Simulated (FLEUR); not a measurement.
## GdCd: which magnetic order is lowest

Aim: find out whether GdCd carries moments, and which collinear order costs least.

Main program and level: FLEUR MaX-R8.1; PBE with U = 6 eV on Gd f; all-electron FLAPW, Dirac cores, scalar-relativistic bands.

## 1. The starting structure

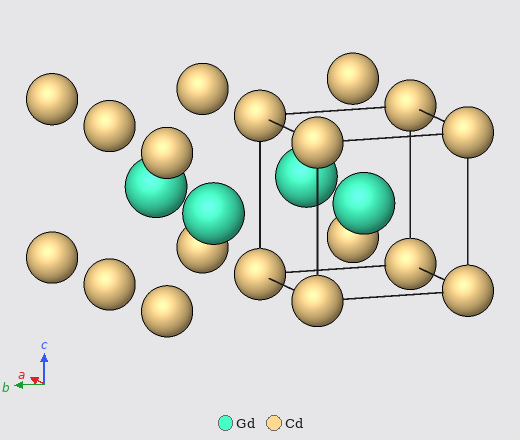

The starting structure, seen from a free direction (gadolinium teal, cadmium orange). 2×2×1 cells are drawn. Some periodic images of atoms are drawn too.

As a file:

```xyz
2
Lattice="3.7596 0.0000 0.0000 0.0000 3.7596 0.0000 0.0000 0.0000 3.7596" Properties=species:S:1:pos:R:3 pbc="T T T"
Gd    1.8798    1.8798    1.8798
Cd    0.0000    0.0000    0.0000
```

The cell comes from a database of computed structures and need not be the stable phase.

## 2. Start 1: ferro +

The parallel start comes first: it shows whether parallel moments hold. The U counters the self-interaction that shrinks the moments of a localised shell.

The file n_mmp_mat seeds the f occupations with whole cubic orbitals by Hund's first rule, so that the U acts from the first pass. inpgen writes inp.xml from crystal.txt; cutoffs, mixing, functional, smearing and local orbitals are then set in the file. The k list default-1 (kpts.xml, not shown) is a Γ-centred 6×6×6 mesh; where the ranks do not divide the number of points, some are split in two of half the weight.

Input file inp.xml:

```
<?xml version="1.0" encoding="UTF-8" standalone="no"?>
<fleurInput fleurInputVersion="0.39">
   <comment>
      GdCd
   </comment>
   <calculationSetup>
      <cutoffs Kmax="3.6" Gmax="10.8" GmaxXC="10.8" numbands="0"/>
      <scfLoop itmax="130" minDistance="0.0001" maxIterBroyd="15" imix="Anderson" alpha="0.05" precondParam="0.0" spinf="2.0" sdNocoIR="T"/>
      <coreElectrons ctail="T" frcor="F" kcrel="0" coretail_lmax="0"/>
      <xcFunctional name="pbe" relativisticCorrections="F"/>
      <magnetism jspins="2"/>
      <soc l_soc="F" theta="0.0" phi="0.0" spav="F"/>
      <expertModes spex="0" secvar="F"/>
      <geometryOptimization l_f="F" forcealpha="1.0" forcemix="BFGS" epsdisp="0.00001" epsforce="0.00001"/>
      <ldaU l_linMix="F" mixParam="0.05" spinf="1.0"/>
   </calculationSetup>
   <cell>
      <bzIntegration valenceElectrons="36.0" mode="hist" fermiSmearingEnergy="0.00293995">
         <kPointListSelection listName="default-1"/>
         <xi:include xmlns:xi="http://www.w3.org/2001/XInclude" href="kpts.xml"> </xi:include>
      </bzIntegration>
      <xi:include xmlns:xi="http://www.w3.org/2001/XInclude" href="sym.xml"> </xi:include>
      <bulkLattice scale="1.0">
         <bravaisMatrix>
            <row-1>    7.1045892802777475     0.0000000000000000     0.0000000000000000</row-1>
            <row-2>    0.0000000000000000     7.1045892802777475     0.0000000000000000</row-2>
            <row-3>    0.0000000000000000     0.0000000000000000     7.1045892802777475</row-3>
         </bravaisMatrix>
      </bulkLattice>
   </cell>
   <atomSpecies>
      <species name="Gadolinium7.001" element="Gd" atomicNumber="64">
         <mtSphere radius="2.8" gridPoints="925" logIncrement="0.014"/>
         <atomicCutoffs lmax="10" lnonsphr="8"/>
         <electronConfig flipSpins="F">
            <coreConfig>(1s1/2) (2s1/2) (2p1/2) (2p3/2) (3s1/2) (3p1/2) (3p3/2) (4s1/2) (3d3/2) (3d5/2) (4p1/2) (4p3/2) (4d3/2) (4d5/2)</coreConfig>
            <valenceConfig>(5s1/2) (5p1/2) (5p3/2) (6s1/2) (4f5/2) (4f7/2) (5d3/2) (5d5/2)</valenceConfig>
            <stateOccupation state="(4f5/2)" spinUp="2.5005" spinDown="0.4995"/>
            <stateOccupation state="(4f7/2)" spinUp="4.0" spinDown="0.0"/>
            <stateOccupation state="(5d3/2)" spinUp="0.4" spinDown="0.0"/>
            <stateOccupation state="(5d5/2)" spinUp="0.6" spinDown="0.0"/>
         </electronConfig>
         <energyParameters s="6" p="6" d="5" f="4"/>
         <ldaU l="3" U="6.0" J="0.0" l_amf="F"/>
         <lo type="SCLO" l="0" n="5" eDeriv="0"/>
         <lo type="SCLO" l="1" n="5" eDeriv="0"/>
      </species>
      <species name="Cadmium (Cd)" element="Cd" atomicNumber="48">
         <mtSphere radius="2.8" gridPoints="925" logIncrement="0.014"/>
         <atomicCutoffs lmax="10" lnonsphr="8"/>
         <electronConfig flipSpins="F">
            <coreConfig>(1s1/2) (2s1/2) (2p1/2) (2p3/2) (3s1/2) (3p1/2) (3p3/2) (4s1/2) (3d3/2) (3d5/2)</coreConfig>
            <valenceConfig>(4p1/2) (4p3/2) (5s1/2) (4d3/2) (4d5/2)</valenceConfig>
         </electronConfig>
         <energyParameters s="5" p="5" d="4" f="4"/>
         <lo type="SCLO" l="1" n="4" eDeriv="0"/>
      </species>
   </atomSpecies>
   <atomGroups>
      <atomGroup species="Gadolinium7.001">
         <relPos label="                   1">1.000/2.000 1.000/2.000 1.000/2.000</relPos>
         <force calculate="T" relaxXYZ="TTT"/>
      </atomGroup>
      <atomGroup species="Cadmium (Cd)">
         <relPos label="                   2">.0000000000 .0000000000 .0000000000</relPos>
         <force calculate="T" relaxXYZ="TTT"/>
      </atomGroup>
   </atomGroups>
   <output dos="F" band="F" slice="F">
      <bandDOS minEnergy="-.5*Htr" maxEnergy="0.5*Htr" sigma="0.015" storeEVData="T"/>
      <plotting iplot="0" polar="F">
         <plot TwoD="T" vec1="  1.0  0.0  0.0" vec2="  0.0  1.0  0.0" vec3="  0.0  0.0  1.0" zero="  0.0  0.0  0.0" file="plot"/>
      </plotting>
      <moessbauerParams electricFieldGradient="F" isomerShift="F" coreHyperfine="F" valenceHyperfine="F"/>
   </output>
</fleurInput>
```

Input file crystal.txt:

```
GdCd
&input film=F cartesian=F /
3.75958674000  0.00000000000  0.00000000000
0.00000000000  3.75958674000  0.00000000000
0.00000000000  0.00000000000  3.75958674000
1.8897261246
1.0 1.0 1.0

2
64 0.50000000000  0.50000000000  0.50000000000 : 7.001
48 0.00000000000  0.00000000000  0.00000000000

&kpt div1=6 div2=6 div3=6 gamma=T /
```

Launch:

```bash
> OMP_NUM_THREADS=1 inpgen -f crystal.txt > inpgen.log  # inp.xml is then edited as shown
> OMP_NUM_THREADS=1 mpirun -n 4 fleur_MPI > fleur.log
```

Output:

```text
Welcome to FLEUR        (www.flapw.de)
      MaX-Release 8.1          (www.max-centre.eu)

 ========== k-point set info ==========
 Selected k-point list: default-1
 k-point list type: mesh
 6 x 6 x 6
 Number of k points: 20

 ------------Calculation Setup---------------------------
 Number of MPI-tasks      :            4
 Number of PE/node        :            4
 Number of OMP-threads    :            1
 k-points in parallel     :            4
 pe's per k-point         :            1
 No of k-point loops      :            5
 Eigenvalue solver        :       lapack
 Number of basis functions:          312
 Approximate size of matrices (H+S) per k-point:         0.001 GB
 --------------------------------------------------------
 Iteration:     1   Distance:      22.14383504 me/bohr^3
 Iteration:     2   Distance:      21.10842445 me/bohr^3
 Iteration:     3   Distance:       6.42422149 me/bohr^3
 Iteration:     4   Distance:       2.47067105 me/bohr^3
 Iteration:     5   Distance:       0.70974511 me/bohr^3
 Iteration:     6   Distance:       0.44557751 me/bohr^3
 Iteration:     7   Distance:       0.37922256 me/bohr^3
 Iteration:     8   Distance:       0.06435581 me/bohr^3
 Iteration:     9   Distance:       0.02914596 me/bohr^3
 Iteration:    10   Distance:       0.02765811 me/bohr^3
 Iteration:    11   Distance:       0.00676086 me/bohr^3
 Iteration:    12   Distance:       0.00282028 me/bohr^3
 Iteration:    13   Distance:       0.00254763 me/bohr^3
 Iteration:    14   Distance:       0.00031412 me/bohr^3
 Iteration:    15   Distance:       0.00020645 me/bohr^3
 Iteration:    16   Distance:       0.00017463 me/bohr^3
 Iteration:    17   Distance:       0.00010870 me/bohr^3
 Iteration:    18   Distance:       0.00004146 me/bohr^3

 ********************************************************************
 Run finished successfully
 Stop message:
   all done
 ********************************************************************

--- out.xml (last complete iteration) ---
<iteration numberForCurrentRun="   18" overallNumber="   18">
         [... left out ...]
         <bandgap value="0.0323756476" units="eV"/>
         <sumValenceSingleParticleEnergies value="-17.5346697034" units="Htr"/>
         <FermiEnergy value="0.2850765381" units="Htr"/>
         <valenceDensity>
            <mtCharges spin="1">
               <mtCharge atomType="1" total="11.6535826" s="1.0960146" p="2.9928337" d="0.5949001" f="6.9686001"/>
               <mtCharge atomType="2" total="8.6007073" s="0.4100866" p="3.3152835" d="4.8672293" f="0.0063027"/>
            </mtCharges>
            <mtCharges spin="2">
               <mtCharge atomType="1" total="4.3054093" s="1.0831820" p="2.9475751" d="0.2586509" f="0.0148729"/>
               <mtCharge atomType="2" total="8.5680334" s="0.4396401" p="3.2713307" d="4.8536004" f="0.0025329"/>
            </mtCharges>
            <spinDependentCharge spin="1" total="21.8699192" interstitial="1.6156293" mtSpheres="20.2542899"/>
            <spinDependentCharge spin="2" total="14.1300808" interstitial="1.2566382" mtSpheres="12.8734426"/>
            <totalCharge value="36.0000000000"/>
         </valenceDensity>
         [... left out ...]
         <allElectronCharges>
            <spinDependentCharge spin="1" total="59.8699192" interstitial="1.6156754" mtSpheres="58.2542438"/>
            <spinDependentCharge spin="2" total="52.1300808" interstitial="1.2566855" mtSpheres="50.8733953"/>
            <totalCharge value="111.9999999804"/>
         </allElectronCharges>
         <magneticMomentsInMTSpheres units="muBohr">
            <globalMagMoment atomType="1" vec="0.00000   0.00000   7.34817"/>
            <localMagMoment atomType="1" vec="0.00000   0.00000   7.34817"/>
            <globalMagMoment atomType="2" vec="0.00000   0.00000   0.03267"/>
            <localMagMoment atomType="2" vec="0.00000   0.00000   0.03267"/>
         </magneticMomentsInMTSpheres>
         <moessbauerParams unitsHFF="kG" unitsIS="e/bohr^3" unitsEFG="Htr/bohr^2">
         </moessbauerParams>
         <totalEnergy value="   -16876.6007711457" units="Htr">
            <sumOfEigenvalues value="   -10303.3580502656">
               <coreElectrons value="-10285.8233805622"/>
               <valenceElectrons value="-17.5346697034"/>
            </sumOfEigenvalues>
            <densityCoulombPotentialIntegral value="-27942.7293589762"/>
            <densityEffectivePotentialIntegral value="-28471.9513067282"/>
            <chargeDenXCDenIntegral value="-405.1644791165"/>
            <FockExchangeEnergyValence value="0.0000000000"/>
            <FockExchangeEnergyCore value="0.0000000000"/>
            <atomTypeDependentContributions atomType="1">
               <electronNucleiInteractionDifferentMTs value="13841.4724431493"/>
               <MadelungTerm value="-30.4069506334"/>
            </atomTypeDependentContributions>
            <atomTypeDependentContributions atomType="2">
               <electronNucleiInteractionDifferentMTs value="6782.8724896551"/>
               <MadelungTerm value="-14.6778174187"/>
            </atomTypeDependentContributions>
            <dftUCorrection value="-0.7648318528"/>
            <tkbTimesEntropy value="0.0012055604"/>
            <freeEnergy value="-16876.6019767062"/>
            <extrapolationTo0K value="-16876.6013739259"/>
         </totalEnergy>
         <ldaUDensityMatrix>
            <densityMatrixFor spin="1" atomType="1" uIndex="1" l="3" U="6.00000000" J="0.00000000">
               (+0.99538,+0.00000) (+0.00000,+0.00000) (+0.00000,+0.00000) (+0.00000,+0.00000) (-0.00054,+0.00000) (+0.00000,+0.00000) (+0.00000,+0.00000)
               (+0.00000,+0.00000) (+0.99578,+0.00000) (+0.00000,+0.00000) (+0.00000,+0.00000) (+0.00000,+0.00000) (+0.00029,+0.00000) (+0.00000,+0.00000)
               (+0.00000,+0.00000) (+0.00000,+0.00000) (+0.99566,+0.00000) (+0.00000,+0.00000) (+0.00000,+0.00000) (+0.00000,+0.00000) (-0.00054,+0.00000)
               (+0.00000,+0.00000) (+0.00000,+0.00000) (+0.00000,+0.00000) (+0.99496,+0.00000) (+0.00000,+0.00000) (+0.00000,+0.00000) (+0.00000,+0.00000)
               (-0.00054,+0.00000) (+0.00000,+0.00000) (+0.00000,+0.00000) (+0.00000,+0.00000) (+0.99566,+0.00000) (+0.00000,+0.00000) (+0.00000,+0.00000)
               (+0.00000,+0.00000) (+0.00029,+0.00000) (+0.00000,+0.00000) (+0.00000,+0.00000) (+0.00000,+0.00000) (+0.99578,+0.00000) (+0.00000,+0.00000)
               (+0.00000,+0.00000) (+0.00000,+0.00000) (-0.00054,+0.00000) (+0.00000,+0.00000) (+0.00000,+0.00000) (+0.00000,+0.00000) (+0.99538,+0.00000)
            </densityMatrixFor>
            <densityMatrixFor spin="2" atomType="1" uIndex="1" l="3" U="6.00000000" J="0.00000000">
               (+0.00186,+0.00000) (+0.00000,+0.00000) (+0.00000,+0.00000) (+0.00000,+0.00000) (-0.00075,+0.00000) (+0.00000,+0.00000) (+0.00000,+0.00000)
               (+0.00000,+0.00000) (+0.00269,+0.00000) (+0.00000,+0.00000) (+0.00000,+0.00000) (+0.00000,+0.00000) (+0.00014,+0.00000) (+0.00000,+0.00000)
               (+0.00000,+0.00000) (+0.00000,+0.00000) (+0.00225,+0.00000) (+0.00000,+0.00000) (+0.00000,+0.00000) (+0.00000,+0.00000) (-0.00075,+0.00000)
               (+0.00000,+0.00000) (+0.00000,+0.00000) (+0.00000,+0.00000) (+0.00128,+0.00000) (+0.00000,+0.00000) (+0.00000,+0.00000) (+0.00000,+0.00000)
               (-0.00075,+0.00000) (+0.00000,+0.00000) (+0.00000,+0.00000) (+0.00000,+0.00000) (+0.00225,+0.00000) (+0.00000,+0.00000) (+0.00000,+0.00000)
               (+0.00000,+0.00000) (+0.00014,+0.00000) (+0.00000,+0.00000) (+0.00000,+0.00000) (+0.00000,+0.00000) (+0.00269,+0.00000) (+0.00000,+0.00000)
               (+0.00000,+0.00000) (+0.00000,+0.00000) (-0.00075,+0.00000) (+0.00000,+0.00000) (+0.00000,+0.00000) (+0.00000,+0.00000) (+0.00186,+0.00000)
            </densityMatrixFor>
         </ldaUDensityMatrix>
         <ldaUDensityMatrixConvergence>
            <distance spin="1" distance="0.000000"/>
            <distance spin="2" distance="0.000000"/>
         </ldaUDensityMatrixConvergence>
         <densityConvergence units="me/bohr^3">
            <chargeDensity spin="1" distance="0.0000344720"/>
            <chargeDensity spin="2" distance="0.0000167535"/>
            <overallChargeDensity distance="0.0000349162"/>
            <spinDensity distance="0.0000414591"/>
         </densityConvergence>
      </iteration>
```

Run time: 15 s. Hardware: 4 MPI ranks of Arm Neoverse V1, shared host; peak memory 0.27 GiB; 59 s of CPU time.

Spin moment in the muffin-tin sphere by atom:

| atom | spin moment in the muffin-tin sphere (μB) |
| --- | --- |
| Gd1 | 7.35 |
| Cd2 | 0.03 |

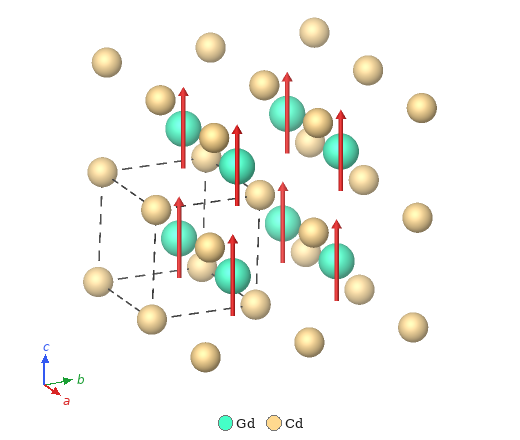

Spin moment in the muffin-tin sphere as arrows, the longest 7.35 μB. Up and down stand for the sign. Arrows give size and sign along the axis of quantisation, drawn up and down the page. 2×2×2 cells are drawn. Some periodic images of atoms are drawn too.

This step gave:

```yaml
free_energy: -459235.7349 eV
program_s_band_gap_on_this_mesh_in_a_metal_only_a_level_spacing: 0.03238 eV
magnetization: 7.740 μB
final_state: ferromagnetic
```

After 18 cycles the largest moment stands at 7.35 μB.

[end of part 1 of 3]

[Logs and program files are shortened in this print: banners, set-up blocks, solver, clock and traceback lines can be left out without a mark of their own.]

[Logs are printed without paths, hosts, clocks, repeated set-up lines and the standing remarks that a program may print on its own settings, such as how far it seeks lower states.]

[Hosts, paths, dates, database ids (printed as entryN), source tags and the programs' standing remarks are cut or masked in the printed files.]

[Where a cell is said to come from a database of computed structures, the database is the Materials Project.]
